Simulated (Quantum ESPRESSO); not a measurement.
# Atoms in OsSi

OsSi, cubic, space group Pm3̄m (No. 221), with a = 2.918 Å. This is the relaxed structure, by LDA in Quantum ESPRESSO.

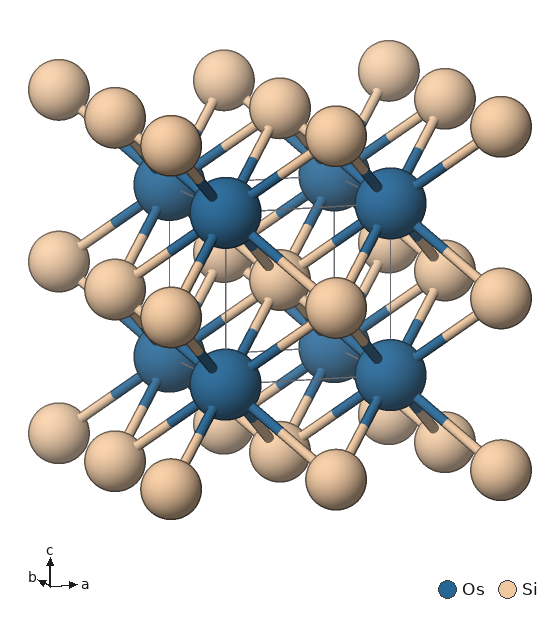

Atoms beyond the cell are drawn where they complete the neighbours of those inside.

**By how many Si atoms is Os surrounded, and in which shape?** Eight Si, at the corners of a regular cube, 2.53 Å away.

**And seen from Si: to which atoms is it bound?** To eight Os.

**Which formula do these two numbers give?** Each Os has 8 bonds to Si and each Si has 8 to Os, so there is 8/8 = 1 Si for each Os: OsSi.

The structure is taken as given: this run doesn't tell whether it is the form that the compound takes at room conditions.

The run (Quantum ESPRESSO's pw.x, cell relaxation, LDA, SiOs, 2 atoms, k-mesh 10×10×10, cutoff 612.3 eV) took 22 s on 4 MPI ranks of Intel Xeon at 2.30GHz, shared host.

[This study's Quantum ESPRESSO runs used version 7.5.]
